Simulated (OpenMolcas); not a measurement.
**Pr⁴⁺ among point charges: CASSCF and CASPT2 levels and susceptibility**

How does a field of 8 point charges split the states of Pr⁴⁺, and what χT follows?

Method: state-averaged CASSCF and CASPT2, spin-orbit coupling by RASSI with atomic mean-field integrals. Code: OpenMolcas 26.06.

## Step 1: The atom as given

| Item | Value |
| --- | --- |
| Species | Pr⁴⁺ (praseodymium, Z = 59, 55 electrons) |
| Basis | ANO-RCC-VTZP [8s7p5d3f2g1h], 104 functions |
| Scalar Hamiltonian | DKH2, point nucleus |
| Inactive shells | 1s 2s 2p 3s 3p 3d 4s 4p 4d 5s 5p |
| Active space | 1 electron in 7 orbitals (4f) |
| Some configurations of this space | 4f |
| Orbitals | optimised for the highest spin of each parity, averaged over all roots |

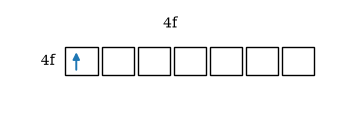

The shells outside the core, filled by Hund's rule for the drawing.

The ion sits among 8 point charges of -1 e arranged as a hexagonal bipyramid (D6h), 2.71 Å from the ion, with the axial distance 3.171 Å.

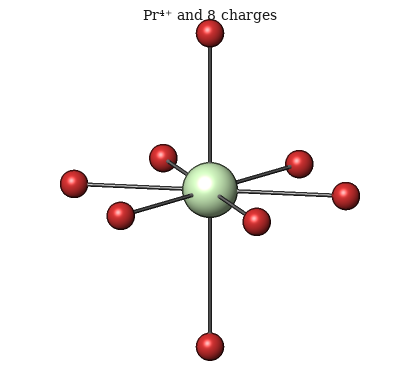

The ion and the point charges (red).

The work runs as a chain of OpenMolcas steps in one folder; each step below is one input file. Labels, J, g values, rates, χT and fits are worked out afterwards by a script from the matrices that RASSI stores. The input lists half of the charges; inversion (Group=XYZ) makes the rest.

## Step 2: Basis and integrals

Contents of a.inp:

```
&GATEWAY
Coord
1

Pr 0.0 0.0 0.0
Basis=ANO-RCC-VTZP
Group=XYZ
NoMove
AngMom=0.0 0.0 0.0
AMFI
XField
4 Angstrom 0
2.710000 0.000000 0.000000 -1.000000
1.355000 2.346929 0.000000 -1.000000
1.355000 -2.346929 0.000000 -1.000000
0.000000 0.000000 3.170700 -1.000000
&SEWARD
```

On the command line:

```sh
OMP_NUM_THREADS=1 MOLCAS_MEM=2252 MOLCAS_PROJECT=a pymolcas a.inp > a.log
```

What it wrote:

```text
Basis set label: PR.ANO-RCC...8S7P5D3F2G1H.

      Electronic valence basis set:
      ------------------
      Associated Effective Charge  59.000000 au
      Associated Actual Charge     59.000000 au
      Nuclear Model: Point charge

      Shell  nPrim  nBasis  Cartesian Spherical Contaminant
         s      25       8        X
         p      22       7        X
         d      15       5                 X
         f      11       3                 X
         g       4       2                 X
         h       2       1                 X
                  Relativistic Douglas-Kroll-Hess integrals:
                    - DKH order of Hamiltonian: 2
                    - DKH order of Properties : 0
                  Atomic mean-field integrals
```

## Step 3: CASSCF: doublets of odd parity, 7 roots

Contents of a.inp:

```
&RASSCF
FileOrb=start.orb
Symmetry=2
Spin=2
nActEl=1 0 0
Inactive=15 12
Ras2=0 7
CIRoot=7 7 1
SDav=7
CIMx=300
Iter=120 100
PrWF=0.3
OrbListing=Nothing
MaxOrb=0
>>> COPY $Project.JobIph JOB001
```

start.orb holds the contracted functions of the basis, ordered by shell, or the orbitals of the step before.

What it wrote, shortened:

```text
[...]
      Number of active orbitals                  7
[...]
      Spin quantum number                      0.5
[...]
      Active orbitals                            0   7
[...]
      Number of CSFs                             7
      Number of root(s) required                 7
[...]
      Convergence after 11 iterations
[...]
      Natural orbitals and occupation numbers for root  1
      sym 2:  -0.000000   0.000000  -0.000000   1.000000  -0.000000   0.000000   0.000000
      Natural orbitals and occupation numbers for root  2
      sym 2:   0.000000  -0.000000   1.000000   0.000000   0.000000  -0.000000   0.000000
      Natural orbitals and occupation numbers for root  3
      sym 2:   0.000000   1.000000  -0.000000   0.000000  -0.000000   0.000000   0.000000
::    RASSCF root number  1 Total energy:  -9233.13809805
::    RASSCF root number  2 Total energy:  -9233.13783287
::    RASSCF root number  3 Total energy:  -9233.13783287
::    RASSCF root number  4 Total energy:  -9233.13685965
::    RASSCF root number  5 Total energy:  -9233.13685965
::    RASSCF root number  6 Total energy:  -9233.13389718
::    RASSCF root number  7 Total energy:  -9233.13369946
```

## Step 4: RASSI: spin-orbit coupling between the states

Contents of a.inp:

```
&RASSI
NrOfJobIphs=1 7
1 2 3 4 5 6 7
IphNames
JOB001
EJob
SpinOrbit
DIPRint=1.0
SOCoupling=1000.0
Subsets=2
Property=9
'ANGMOM' 1 'ANGMOM' 2 'ANGMOM' 3 'MLTPL  1' 1 'MLTPL  1' 2 'MLTPL  1' 3
'AMFI' 1 'AMFI' 2 'AMFI' 3
SOProperty=3
'ANGMOM' 1 'ANGMOM' 2 'ANGMOM' 3
```

On the command line:

```sh
OMP_NUM_THREADS=1 MOLCAS_MEM=2252 MOLCAS_PROJECT=a pymolcas a.inp > a.log
```

What it wrote, shortened:

```text
SPIN-FREE ENERGIES:
  (Shifted by EMIN (a.u.) =      -9233.1380980508)
 SF State       Relative EMIN(au)   Rel lowest level(eV)    D:o, cm**(-1)      L_eff
     1             0.0000000000        0.0000000000              0.0000         3.0
     2             0.0002651764        0.0072158183             58.1995         3.0
     3             0.0002651764        0.0072158183             58.1995         3.0
     4             0.0012383973        0.0336985082            271.7968         3.0
     5             0.0012383973        0.0336985082            271.7968         3.0
     6             0.0042008725        0.1143115637            921.9849         3.0
     7             0.0043985913        0.1196917672            965.3792         3.0
     Dipole printing threshold changed to   1.00000000E+00
Eigenvalues of complex Hamiltonian:
   -----------------------------------
  (Shifted by EMIN (a.u.) =      -9233.1380980508)
 SO State       Relative EMIN(au)   Rel lowest level(eV)    D:o, cm**(-1)     J-value
     1            -0.0081364389        0.0000000000              0.0000         2.5
     2            -0.0081364389        0.0000000000              0.0000         2.5
     3            -0.0073368414        0.0217581575            175.4914         2.1
     4            -0.0073368414        0.0217581575            175.4914         2.1
     5            -0.0045429612        0.0977835104            788.6772         1.2
     6            -0.0045429612        0.0977835104            788.6772         1.2
     7             0.0063268008        0.3935648034           3174.3142         3.5
     8             0.0063268008        0.3935648034           3174.3142         3.5
     9             0.0067718026        0.4056739191           3271.9808         3.2
    10             0.0067718026        0.4056739191           3271.9808         3.2
    11             0.0079853423        0.4386960163           3538.3220         2.6
[...]
```

Time for these steps: 3.6 s (1 thread of Arm Neoverse V1, shared host).

States without spin-orbit coupling:

| state | degeneracy | E (cm-1) | free-ion L (%) |
| --- | --- | --- | --- |
| doublet | 1 | 0 | F (100) |
| doublet | 2 | 58 | F (100) |
| doublet | 2 | 272 | F (100) |
| doublet | 1 | 922 | F (100) |
| doublet | 1 | 965 | F (100) |

With spin-orbit coupling:

| E (cm-1) | Degeneracy | 2S+1 | J | abs mJ (%) | g |
| --- | --- | --- | --- | --- | --- |
| 0.0 | 2 | 2 | 2.50 | 1/2 (100) | 0.87 2.56 2.56 |
| 175.5 | 2 | 2 | 2.50 | 3/2 (100) | 0.00 0.00 2.63 |
| 788.7 | 2 | 2 | 2.51 | 5/2 (100) | 0.01 0.01 4.41 |
| 3174 | 2 | 2 | 3.50 | 1/2 (100) | 1.13 4.56 4.56 |
| 3272 | 2 | 2 | 3.50 | 3/2 (100) | 0.00 0.00 3.37 |
| 3538 | 2 | 2 | 3.49 | 5/2 (100) | 0.11 0.11 5.58 |
| 4099 | 2 | 2 | 3.50 | 7/2 (100) | 0.12 0.12 8.00 |

Principal g values are given for doublets only; a zero marks a field direction without first-order Zeeman splitting.

Powder χT (cm³ K/mol): 0.44 at 2 K, 0.45 at 5 K, 0.46 at 10 K, 0.49 at 20 K, 0.58 at 50 K, 0.67 at 100 K, 0.71 at 150 K, 0.73 at 200 K, 0.75 at 250 K, 0.76 at 300 K.

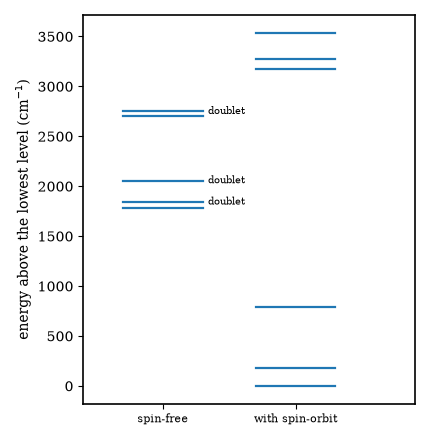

The states in the field without (left) and with (right) spin-orbit coupling.

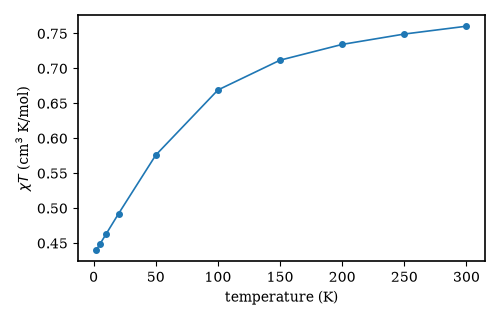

χT against temperature.

Stevens parameters of the J = 5/2 multiplet, 789 cm⁻¹ wide (cm⁻¹): B20 = 4.486e+01, B40 = 3.121e-01.

Orbitals of the lowest block (energies include the constant potential of the surroundings):

| shell | space | energy (hartree) | mean occupation | ⟨r²⟩ (bohr²) |
| --- | --- | --- | --- | --- |
| 1s | inactive | -1549.3869 | 2.000 | 0.000755 |
| 2s | inactive | -253.8240 | 2.000 | 0.0124 |
| 2p | inactive | -227.2964 | 6.000 | 0.00995 |
| 3s | inactive | -56.9205 | 2.000 | 0.0840 |
| 3p | inactive | -48.2813 | 6.000 | 0.0840 |
| 3d | inactive | -35.9746 | 10.000 | 0.0717 |
| 4s | inactive | -12.4043 | 2.000 | 0.432 |
| 4p | inactive | -9.4477 | 6.000 | 0.485 |
| 4d | inactive | -5.0441 | 10.000 | 0.596 |
| 4f | RAS2 |  | 1.000 | 1.03 |
| 5s | inactive | -1.8697 | 2.000 | 2.34 |
| 5p | inactive | -0.9807 | 6.000 | 2.95 |

## Step 5: CASPT2: IPEA 0.25, imaginary shift 0.1 (closed shells correlated: 5s 5p)

Contents of a.inp:

```
>>> COPY JOB001 $Project.JobIph
&CASPT2
Multistate=7 1 2 3 4 5 6 7
NoMult
Frozen=14 9
IPEA=0.25
Imaginary=0.1
MaxIter=60
WThr=0.0 0.3 0.05
PrWF=0.5
NoMix
```

What it wrote:

```text
Orbital specifications:
      -----------------------

      Symmetry species                           1   2
                                                ag  au
      Frozen orbitals                           14   9
      Inactive orbitals                          1   3
      Active orbitals                            0   7
      Secondary orbitals                        36  34
      Deleted orbitals                           0   0
      Number of basis functions                 51  53
Type of calculation                        SS-CASPT2
      Fock operator                              state-specific
      IPEA shift                                 0.25
      Real shift                                 0.00
      Imaginary shift                            0.10
      The input orbitals will be transformed to quasi-canonical
Reference energy:       -9233.1380980508
      E2 (Non-variational):      -0.2088949056
      Shift correction:          -0.0001436503
      E2 (Variational):          -0.2090385559
      Total energy:           -9233.3471366067
      Residual norm:              0.0000005955
      Reference weight:           0.95101
      Contributions to the CASPT2 correlation energy
      Active & Virtual Only:          0.0000000000
      One Inactive Excited:          -0.0307385241
      Two Inactive Excited:          -0.1781563815
Reference energy:       -9233.1378328743
      E2 (Non-variational):      -0.2093592606
      Shift correction:          -0.0001451676
      E2 (Variational):          -0.2095044283
      Total energy:           -9233.3473373026
      Residual norm:              0.0000007197
      Reference weight:           0.95076
      Contributions to the CASPT2 correlation energy
      Active & Virtual Only:          0.0000000010
      One Inactive Excited:          -0.0312171950
      Two Inactive Excited:          -0.1781420667
::    CASPT2 Root  1     Total energy:  -9233.34713661
::    CASPT2 Root  2     Total energy:  -9233.34733730
::    CASPT2 Root  3     Total energy:  -9233.34733728
::    CASPT2 Root  4     Total energy:  -9233.34579003
::    CASPT2 Root  5     Total energy:  -9233.34579351
::    CASPT2 Root  6     Total energy:  -9233.34268961
::    CASPT2 Root  7     Total energy:  -9233.34247331
```

Time for this run: 3.3 s (1 thread of Arm Neoverse V1, shared host).

SS-CASPT2: lowest energy less the reference's lowest, -0.2092 hartree; reference weights 0.951.

States without spin-orbit coupling:

| state | degeneracy | E (cm-1) | free-ion L (%) |
| --- | --- | --- | --- |
| doublet | 2 | 0 | F (100) |
| doublet | 1 | 44 | F (100) |
| doublet | 2 | 339 | F (100) |
| doublet | 1 | 1020 | F (100) |
| doublet | 1 | 1068 | F (100) |

With spin-orbit coupling:

```tsv
E (cm-1)	Degeneracy	2S+1	J	abs mJ (%)	g
0	2	2	2.50	1/2 (100)	0.84 2.58 2.58
220	2	2	2.50	3/2 (100)	0.00 0.00 2.66
900	2	2	2.51	5/2 (100)	0.01 0.01 4.42
3190	2	2	3.50	1/2 (100)	1.16 4.58 4.58
3270	2	2	3.50	3/2 (100)	0.00 0.00 3.34
3630	2	2	3.49	5/2 (100)	0.12 0.12 5.57
4210	2	2	3.50	7/2 (100)	0.12 0.12 8.00
```

Powder χT (cm³ K/mol): 0.44 at 2 K, 0.45 at 5 K, 0.46 at 10 K, 0.48 at 20 K, 0.55 at 50 K, 0.64 at 100 K, 0.69 at 150 K, 0.72 at 200 K, 0.74 at 250 K, 0.75 at 300 K.

## Step 6: The methods side by side

A. CASSCF
B. SS-CASPT2, IPEA 0.25, imaginary shift 0.1 (closed shells correlated: 5s 5p)

| method | ground state | first state of that spin (cm-1) | first gap with spin-orbit (cm-1) | χT at 300 K |
| --- | --- | --- | --- | --- |
| A | doublet | doublet 58.2 | 175.5 | 0.76 |
| B | doublet | doublet 44.04 | 216.6 | 0.75 |

## Step 7: What came out

```
                                            quantity                                                                        value
                                              method  SS-CASPT2, IPEA 0.25, imaginary shift 0.1 (closed shells correlated: 5s 5p)
                              spin-free ground state                                          doublet, 2-fold in its orbital part
first state of the same spin within the active space                                                           doublet at 44 cm⁻¹
                                        lowest level                                                 2-fold, g = 0.84, 2.58, 2.58
                                          next level                                                                   216.6 cm⁻¹
                                         χT at 300 K                                                               0.75 cm³ K/mol
                           effective moment at 300 K                                                                      2.45 μB
```

Cost by method:

| method | time of its own steps | time with the reference |
| --- | --- | --- |
| A. CASSCF | 3.6 s | 3.6 s |
| B. SS-CASPT2, IPEA 0.25, imaginary shift 0.1, +5s 5p | 3.3 s | 6.9 s |

Times are of one thread on a shared host.

In words: The spin-free ground state (doublet) comes to 100 % from free-ion F terms and keeps the highest spin of the shell. This is an electrostatic model: the charges have no orbitals.
